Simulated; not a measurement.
## Geometry relaxation of C$_{20}$S (part 1 of 3)

The run: geometry relaxation of C$_{20}$S (slab, 21 atoms in the cell). Method and program: DFT PBE, scalar-relativistic, plane waves, PAW, PAW set soft_1, no spin polarisation.

The structure derives from a Materials Project entry. The input holds or restrains some coordinates.

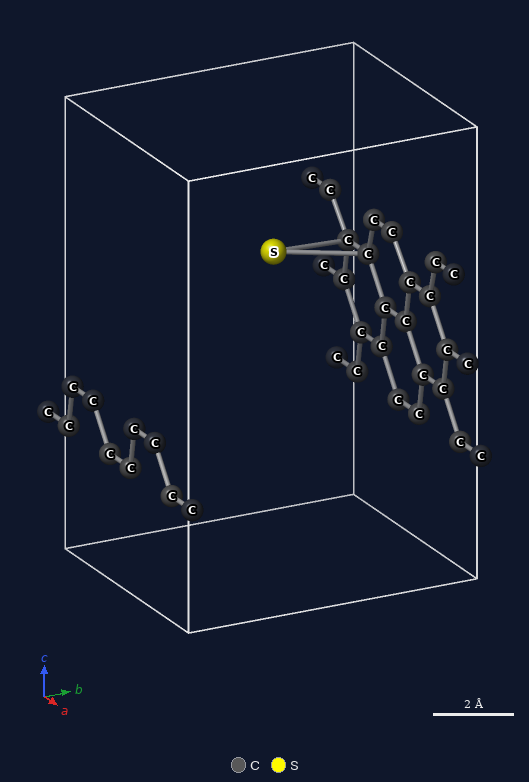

**Figure 1.** The structure as given in the input (ball-and-stick view of the cell of the calculation, with the vacuum cut short, seen slightly off an axis; neighbours outside the cell are drawn fainter).

Input:
```yaml
crystal:
  lattice:
    - [8.5436715405, 0.0, 0.0]
    - [-2.1359178851, 8.6110540208, 0.0]
    - [0.0, 0.0, 20.2788010925]
  atoms:
    - { symbol: C, position: [0.0782061927, 0.9794914374, 0.1972503198] }
    - { symbol: C, position: [0.5782061927, 0.9794914374, 0.1972503198] }
    - { symbol: C, position: [0.411539526, 0.9794914374, 0.1972503198] }
    - { symbol: C, position: [0.911539526, 0.9794914374, 0.1972503198] }
    - { symbol: C, position: [0.3230790521, 0.9589828748, 0.2574344476] }
    - { symbol: C, position: [0.823079052, 0.9589828748, 0.2574344476] }
    - { symbol: C, position: [0.1564123854, 0.9589828748, 0.2574344476] }
    - { symbol: C, position: [0.6564123854, 0.9589828748, 0.2574344476] }
    - { symbol: C, position: [0.0669021097, 0.9383827631, 0.317527029] }
    - { symbol: C, position: [0.5669021097, 0.9383827631, 0.317527029] }
    - { symbol: C, position: [0.4022889442, 0.9383825652, 0.317527032] }
    - { symbol: C, position: [0.9022889442, 0.9383825652, 0.317527032] }
    - { symbol: C, position: [0.3111130079, 0.9176685367, 0.3778997893] }
    - { symbol: C, position: [0.8111130079, 0.9176685367, 0.3778997893] }
    - { symbol: C, position: [0.1477209542, 0.9176685463, 0.3778997009] }
    - { symbol: C, position: [0.6477209542, 0.9176685463, 0.3778997009] }
    - { symbol: C, position: [0.0473696108, 0.8987953018, 0.4329048139] }
    - { symbol: C, position: [0.5473696108, 0.8987953018, 0.4329048139] }
    - { symbol: C, position: [0.40202608, 0.8987945823, 0.4329053307] }
    - { symbol: C, position: [0.90202608, 0.8987945823, 0.4329053307] }
    - { symbol: S, position: [0.1723696108, 1.6487953018, 0.384485609] }
basis:
  ecutwfc: 420
kpoints:
  mp_grid: { grid: [4, 3, 1] }
hamiltonian:
  xc: pbe
  pseudopotentials: { kind: paw, paw: { folder: soft_1 } }
scf:
  occupations: { method: gaussian, width: 0.1 }
output:
  forces: true
  eigenvalues: true
relax:
  adjacent_minimum: "off"
  f_tol: 0.025
  max_steps: 16
  constraints:
    - { sites: [0, 1, 2, 3, 4, 5, 6, 7, 8, 9, 10, 11, 12, 13, 14, 15, 16, 17, 18, 19] }
    - { sites: [20], fix: xy }
efield:
  axis: 3
  dipole_correction: true
  ramp_width: 0.04
```

Machine: 4 threads of Arm Neoverse V2, 24 GiB of memory available, shared host.

Command:
```bash
dft run input.yaml --threads 4 --pin off --max-ram 12288MiB --backend cpu --events-out ev --progress --plain --runs-dir out
```

Log:
```
Engine: dft, aarch64-unknown-linux-gnu
Pseudopotentials: kind: paw
Pseudopotential: C, paw, valence charge 4, recommended cutoff 420 eV (normal), [file]
Pseudopotential: S, paw, valence charge 6, recommended cutoff 420 eV (normal), [file]
Functional definition: PBE
  parameter kappa = 0.804
  parameter beta = 0.06672455060314922
  exchange = pbe_x(kappa = kappa, mu = beta*pi^2/3)
  correlation = pbe_c(beta = beta)
Crystal: 21 atoms, lattice volume = 1491.912 Å³
Basis set: ecut = 420 eV, 29123 PW (Γ), exchange–correlation on 120×120×288 points (8 copies of the dense FFT grid, shifted against one another)
Bands: 64, of which v1, the nominal top of the filled ones, is band 43 counted from 1 (42 counted from 0)
Symmetry: 1 space group operations
Space group: P1 (ITA 1), of the structure as read, at distance tolerance 1.1e-4 Å
k-points: 7 of 12 (time reversal used)
Non-local potential: C, projectors of the file, l = 0: 2, l = 1: 2, l = 2: 1
Non-local potential: S, projectors of the file, l = 0: 2, l = 1: 2, l = 2: 1
PAW form: soft (Blöchl's): semilocal exchange-correlation on the pseudo side does not see the compensation charge
PAW one-centre angular grid: C, 110 points (default); XC on 64 Gauss nodes
PAW one-centre angular grid: S, 110 points (default); XC on 64 Gauss nodes
Initial density: superposition of atomic densities (neutral atoms: chi_scale 0, normalization atom)
Initial wavefunctions: pseudopotential atomic-orbital guess
Functional: x = pbe(κ = 0.804, μ = 0.2195149727645171), c = pbe(β = 0.06672455060314922)
SCF iter   1: F=—  HF=-5912.926979 eV  |F-HF|=—  |Δ(HF+E_count)|=         —  Δρ=5.21e-2  dr2=8.47e1  ethr=3.10e-3  p=0.000 e·Å  D=1.26e-7 V/Å  ΔV_dip=-0.00 eV  dr2_dipole=2.94e0  V_vac-E_F(+/−)=7.57/7.57 eV  ⟨swp⟩=14.0  Hψ=3100  notcnv=0  defer=21
efield: sawtooth ramp at fractional position 0.7951 (placed from the atoms, in the widest stretch of the axis that holds none; the zero of the levels goes with the place), width 0.0400; the density the first Hamiltonian is built on has a dipole p = 0.000 e·Å; the dipole correction subtracts the counter field D = 1.26e-7 V/Å, which shifts the + side's vacuum level by -0.00 eV against the − side's; the planar-averaged density in the ramp window peaks in size at 2.8e-7 e/Å³
preconditioner: auto → LDOS  [insulator: Δε(μ)=0.099 eV  Ē_g=12.093 eV  σ=0.100 eV  W_gap=0.50  n_scr=118 (ndim 8)  ℏωp=8.3 eV  f_vac=0.757  D(μ)=8.35/eV (n_scr^D=32)  ε∞_Penn≈1.5  β→1.0]
SCF iter   2: F=—  HF=-5900.340287 eV  |F-HF|=—  |Δ(HF+E_count)|=    1.26e1  Δρ=2.17e-2  dr2=1.42e1  ethr=3.10e-3  p=0.266 e·Å  D=3.23e-2 V/Å  ΔV_dip=-0.65 eV  dr2_dipole=1.09e0  V_vac-E_F(+/−)=5.59/6.25 eV  ⟨swp⟩=3.6  Hψ=1197  notcnv=0  defer=90
SCF iter   3: F=—  HF=-5899.331660 eV  |F-HF|=—  |Δ(HF+E_count)|=    1.01e0  Δρ=1.17e-2  dr2=6.89e0  ethr=3.10e-3  p=0.254 e·Å  D=3.08e-2 V/Å  ΔV_dip=-0.63 eV  dr2_dipole=3.17e-1  V_vac-E_F(+/−)=5.93/6.55 eV  ⟨swp⟩=3.0  Hψ=900  notcnv=0  defer=92
SCF iter   4: F=—  HF=-5898.677871 eV  |F-HF|=—  |Δ(HF+E_count)|=   6.54e-1  Δρ=6.48e-3  dr2=1.28e0  ethr=3.10e-3  p=0.172 e·Å  D=2.08e-2 V/Å  ΔV_dip=-0.42 eV  dr2_dipole=4.56e-2  V_vac-E_F(+/−)=5.91/6.33 eV  ⟨swp⟩=2.4  Hψ=670  notcnv=0  defer=92
SCF iter   5: F=—  HF=-5898.577197 eV  |F-HF|=—  |Δ(HF+E_count)|=   1.01e-1  Δρ=3.98e-3  dr2=8.44e-1  ethr=1.49e-3  p=0.179 e·Å  D=2.17e-2 V/Å  ΔV_dip=-0.44 eV  dr2_dipole=8.50e-2  V_vac-E_F(+/−)=5.94/6.38 eV  ⟨swp⟩=2.0  Hψ=533  notcnv=0  defer=93
SCF iter   6: F=—  HF=-5898.577646 eV  |F-HF|=—  |Δ(HF+E_count)|=   4.49e-4  Δρ=4.14e-3  dr2=9.19e-1  ethr=9.81e-4  p=0.101 e·Å  D=1.22e-2 V/Å  ΔV_dip=-0.25 eV  dr2_dipole=1.10e-1  V_vac-E_F(+/−)=5.86/6.11 eV  ⟨swp⟩=2.0  Hψ=373  notcnv=0  defer=93
SCF iter   7: F=—  HF=-5898.551812 eV  |F-HF|=—  |Δ(HF+E_count)|=   2.58e-2  Δρ=2.00e-3  dr2=2.10e-1  ethr=9.81e-4  p=0.117 e·Å  D=1.42e-2 V/Å  ΔV_dip=-0.29 eV  dr2_dipole=2.49e-2  V_vac-E_F(+/−)=5.87/6.15 eV  ⟨swp⟩=1.0  Hψ=518  notcnv=0  defer=93
SCF iter   8: F=—  HF=-5898.542835 eV  |F-HF|=—  |Δ(HF+E_count)|=   8.98e-3  Δρ=7.45e-4  dr2=3.04e-2  ethr=2.44e-4  p=0.130 e·Å  D=1.58e-2 V/Å  ΔV_dip=-0.32 eV  dr2_dipole=4.07e-3  V_vac-E_F(+/−)=5.87/6.19 eV  ⟨swp⟩=1.0  Hψ=355  notcnv=0  defer=93
SCF iter   9: F=—  HF=-5898.541526 eV  |F-HF|=—  |Δ(HF+E_count)|=   1.31e-3  Δρ=1.94e-4  dr2=2.59e-3  ethr=3.53e-5  p=0.137 e·Å  D=1.66e-2 V/Å  ΔV_dip=-0.34 eV  dr2_dipole=4.66e-4  V_vac-E_F(+/−)=5.88/6.21 eV  ⟨swp⟩=1.0  Hψ=355  notcnv=0  defer=93
SCF iter  10: F=—  HF=-5898.541378 eV  |F-HF|=—  |Δ(HF+E_count)|=   1.48e-4  Δρ=1.02e-4  dr2=4.19e-4  ethr=3.01e-6  p=0.139 e·Å  D=1.69e-2 V/Å  ΔV_dip=-0.34 eV  dr2_dipole=6.97e-5  V_vac-E_F(+/−)=5.88/6.22 eV  ⟨swp⟩=2.0  Hψ=376  notcnv=0  defer=93
SCF iter  11: F=—  HF=-5898.541357 eV  |F-HF|=—  |Δ(HF+E_count)|=   2.07e-5  Δρ=4.68e-5  dr2=1.15e-4  ethr=4.87e-7  p=0.141 e·Å  D=1.72e-2 V/Å  ΔV_dip=-0.35 eV  dr2_dipole=5.07e-6  V_vac-E_F(+/−)=5.88/6.22 eV  ⟨swp⟩=2.4  Hψ=629  notcnv=0  defer=93
SCF iter  12: F=—  HF=-5898.541356 eV  |F-HF|=—  |Δ(HF+E_count)|=   9.43e-7  Δρ=2.62e-5  dr2=2.89e-5  ethr=1.34e-7  p=0.142 e·Å  D=1.72e-2 V/Å  ΔV_dip=-0.35 eV  dr2_dipole=8.21e-7  V_vac-E_F(+/−)=5.88/6.22 eV  ⟨swp⟩=1.0  Hψ=355  notcnv=0  defer=93
SCF iter  13: F=-5898.541354 eV  HF=-5898.541357 eV  |F-HF|=2.99e-6  |Δ(HF+E_count)|=   2.46e-7  Δρ=1.11e-5  dr2=5.10e-6  ethr=1.82e-8  p=0.142 e·Å  D=1.72e-2 V/Å  ΔV_dip=-0.35 eV  dr2_dipole=7.72e-8  V_vac-E_F(+/−)=5.87/6.22 eV  ⟨swp⟩=29.3  Hψ=3618  notcnv=0
SCF 1 converged in 13 iterations: F = -5898.541354 eV  dr2 = 5.10e-6
  greatest PAW one-centre occupation: 0.881 electrons in one spin orbital (limit 2), on the S atom at site 20 (counted from 0), in its partial waves of l = 0
relax step   1: F+E_penalty+E_count = -5898.54135361 eV  Δ(F+E_penalty+E_count) = +0.000e0 eV  max|allowed force component| = 9.603e-2 eV/Å  Δτ_max = 0.0000 Å  (13 SCF iters, dr2 threshold 1.56e-5 eV, accepted)
Initial density: handed on by an earlier stage of this run
Initial wavefunctions: those handed on with the density
iter 1 solved again at ethr=2.57e-5 eV; its pass at ethr=3.10e-3 eV (dr2=2.21e-2 eV) is discarded
SCF iter   1: F=—  HF=-5898.551604 eV  |F-HF|=—  |Δ(HF+E_count)|=         —  Δρ=1.22e-3  dr2=2.22e-2  ethr=2.57e-5  p=0.142 e·Å  D=1.72e-2 V/Å  ΔV_dip=-0.35 eV  dr2_dipole=2.36e-4  V_vac-E_F(+/−)=5.85/6.20 eV  ⟨swp⟩=2.0  Hψ=1239  notcnv=0  defer=90
efield: sawtooth ramp at fractional position 0.7951 (handed on by an earlier solve), width 0.0400; the density the first Hamiltonian is built on has a dipole p = 0.142 e·Å; the dipole correction subtracts the counter field D = 1.72e-2 V/Å, which shifts the + side's vacuum level by -0.35 eV against the − side's; the planar-averaged density in the ramp window peaks in size at 4.3e-7 e/Å³
preconditioner: auto → LDOS  [insulator: Δε(μ)=0.183 eV  Ē_g=11.928 eV  σ=0.100 eV  W_gap=0.63  n_scr=118 (ndim 8)  ℏωp=8.9 eV  f_vac=0.776  D(μ)=9.75/eV (n_scr^D=32)  ε∞_Penn≈1.6  β→1.0]
SCF iter   2: F=—  HF=-5898.548822 eV  |F-HF|=—  |Δ(HF+E_count)|=   2.78e-3  Δρ=5.67e-4  dr2=5.73e-3  ethr=2.57e-5  p=0.138 e·Å  D=1.67e-2 V/Å  ΔV_dip=-0.34 eV  dr2_dipole=2.03e-4  V_vac-E_F(+/−)=5.88/6.21 eV  ⟨swp⟩=2.0  Hψ=583  notcnv=0  defer=90
SCF iter   3: F=—  HF=-5898.548228 eV  |F-HF|=—  |Δ(HF+E_count)|=   5.95e-4  Δρ=1.95e-4  dr2=1.39e-3  ethr=6.67e-6  p=0.136 e·Å  D=1.65e-2 V/Å  ΔV_dip=-0.33 eV  dr2_dipole=8.67e-6  V_vac-E_F(+/−)=5.87/6.21 eV  ⟨swp⟩=2.0  Hψ=581  notcnv=0  defer=90
SCF iter   4: F=—  HF=-5898.548184 eV  |F-HF|=—  |Δ(HF+E_count)|=   4.38e-5  Δρ=8.33e-5  dr2=2.07e-4  ethr=1.62e-6  p=0.135 e·Å  D=1.64e-2 V/Å  ΔV_dip=-0.33 eV  dr2_dipole=9.56e-7  V_vac-E_F(+/−)=5.88/6.21 eV  ⟨swp⟩=2.0  Hψ=451  notcnv=0  defer=90
SCF iter   5: F=—  HF=-5898.548197 eV  |F-HF|=—  |Δ(HF+E_count)|=   1.28e-5  Δρ=4.12e-5  dr2=7.05e-5  ethr=2.41e-7  p=0.135 e·Å  D=1.64e-2 V/Å  ΔV_dip=-0.33 eV  dr2_dipole=3.27e-9  V_vac-E_F(+/−)=5.88/6.21 eV  ⟨swp⟩=2.0  Hψ=478  notcnv=0  defer=90
SCF iter   6: F=—  HF=-5898.548173 eV  |F-HF|=—  |Δ(HF+E_count)|=   2.39e-5  Δρ=2.43e-5  dr2=2.67e-5  ethr=8.19e-8  p=0.135 e·Å  D=1.63e-2 V/Å  ΔV_dip=-0.33 eV  dr2_dipole=6.99e-9  V_vac-E_F(+/−)=5.88/6.21 eV  ⟨swp⟩=2.0  Hψ=375  notcnv=0  defer=90
SCF iter   7: F=—  HF=-5898.548170 eV  |F-HF|=—  |Δ(HF+E_count)|=   3.40e-6  Δρ=1.21e-5  dr2=5.49e-6  ethr=3.11e-8  p=0.134 e·Å  D=1.63e-2 V/Å  ΔV_dip=-0.33 eV  dr2_dipole=7.09e-9  V_vac-E_F(+/−)=5.88/6.21 eV  ⟨swp⟩=1.0  Hψ=357  notcnv=0  defer=90
SCF iter   8: F=—  HF=-5898.548173 eV  |F-HF|=—  |Δ(HF+E_count)|=   3.04e-6  Δρ=8.10e-6  dr2=1.23e-6  ethr=6.38e-9  p=0.134 e·Å  D=1.63e-2 V/Å  ΔV_dip=-0.33 eV  dr2_dipole=1.20e-8  V_vac-E_F(+/−)=5.88/6.21 eV  ⟨swp⟩=2.0  Hψ=542  notcnv=0  defer=90
SCF iter   9: F=—  HF=-5898.548173 eV  |F-HF|=—  |Δ(HF+E_count)|=   6.66e-8  Δρ=2.64e-6  dr2=2.09e-7  ethr=1.43e-9  p=0.134 e·Å  D=1.63e-2 V/Å  ΔV_dip=-0.33 eV  dr2_dipole=1.11e-8  V_vac-E_F(+/−)=5.88/6.21 eV  ⟨swp⟩=2.0  Hψ=591  notcnv=0  defer=90
SCF iter  10: F=-5898.548173 eV  HF=-5898.548173 eV  |F-HF|=8.39e-8  |Δ(HF+E_count)|=   1.65e-7  Δρ=7.92e-7  dr2=1.41e-8  ethr=1.16e-10  p=0.134 e·Å  D=1.63e-2 V/Å  ΔV_dip=-0.33 eV  dr2_dipole=3.26e-10  V_vac-E_F(+/−)=5.88/6.21 eV  ⟨swp⟩=17.6  Hψ=2736  notcnv=0
SCF 2 converged in 10 iterations: F = -5898.548173 eV  dr2 = 1.41e-8
[... from here on the iterations of each SCF are left out, up to the last one ...]
relax step   2: F+E_penalty+E_count = -5898.54817292 eV  Δ(F+E_penalty+E_count) = -6.819e-3 eV  max|allowed force component| = 6.496e-2 eV/Å  Δτ_max = 0.0856 Å  (10 SCF iters, accepted)
efield: sawtooth ramp at fractional position 0.7951 (handed on by an earlier solve), width 0.0400; the density the first Hamiltonian is built on has a dipole p = 0.134 e·Å; the dipole correction subtracts the counter field D = 1.63e-2 V/Å, which shifts the + side's vacuum level by -0.33 eV against the − side's; the planar-averaged density in the ramp window peaks in size at 4.3e-7 e/Å³
preconditioner: auto → LDOS  [insulator: Δε(μ)=0.171 eV  Ē_g=11.929 eV  σ=0.100 eV  W_gap=0.60  n_scr=118 (ndim 8)  ℏωp=8.9 eV  f_vac=0.776  D(μ)=9.52/eV (n_scr^D=32)  ε∞_Penn≈1.6  β→1.0]
SCF 3 converged in 10 iterations: F = -5898.555275 eV  dr2 = 2.72e-8
relax step   3: F+E_penalty+E_count = -5898.55527458 eV  Δ(F+E_penalty+E_count) = -7.102e-3 eV  max|allowed force component| = 4.270e-2 eV/Å  Δτ_max = 0.1400 Å  (10 SCF iters, accepted)
efield: sawtooth ramp at fractional position 0.7951 (handed on by an earlier solve), width 0.0400; the density the first Hamiltonian is built on has a dipole p = 0.121 e·Å; the dipole correction subtracts the counter field D = 1.47e-2 V/Å, which shifts the + side's vacuum level by -0.30 eV against the − side's; the planar-averaged density in the ramp window peaks in size at 4.3e-7 e/Å³
preconditioner: auto → LDOS  [insulator: Δε(μ)=0.168 eV  Ē_g=11.931 eV  σ=0.100 eV  W_gap=0.58  n_scr=118 (ndim 8)  ℏωp=8.9 eV  f_vac=0.776  D(μ)=8.98/eV (n_scr^D=32)  ε∞_Penn≈1.6  β→1.0]
SCF 4 converged in 9 iterations: F = -5898.565412 eV  dr2 = 7.23e-7
```

Time and hardware: the PBE relaxation behind this (21 atoms in its input) took 3 min of wall time on 4 threads of Arm Neoverse V2. The machine was shared, and the program was a development build.
